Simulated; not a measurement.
# Relaxation around Ga on the Zn site in ZnSe

Ga on the Zn site in ZnSe, a crystal with space group F4̄3m: neutral, in a supercell of 54 atoms whose total spin moment was set to 1 μB. The atoms were relaxed with r²SCAN.

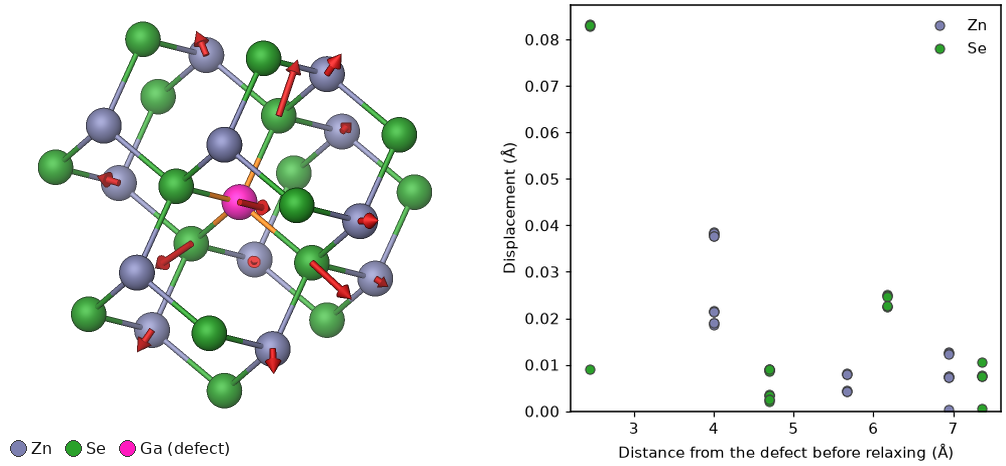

Left: the surroundings of the defect before relaxing, with arrows 18 times as long as the displacements. Right: how far each other atom moves.

The nearest neighbours of the Ga atom are four Se. Their distance from it grows from 2.45 to 2.51 Å on average. The largest displacement of another atom is 0.08 Å; beyond 6.0 Å, half the shortest distance between a defect and its periodic image, no atom moves by more than 0.03 Å.

Cost of the run (relaxation of atoms, r2SCAN, spin-polarised, Zn26GaSe27, 54 atoms, k-mesh 1×1×1, cutoff 500 eV): 13 min of wall time on 4 threads of Arm Neoverse V2, shared host.
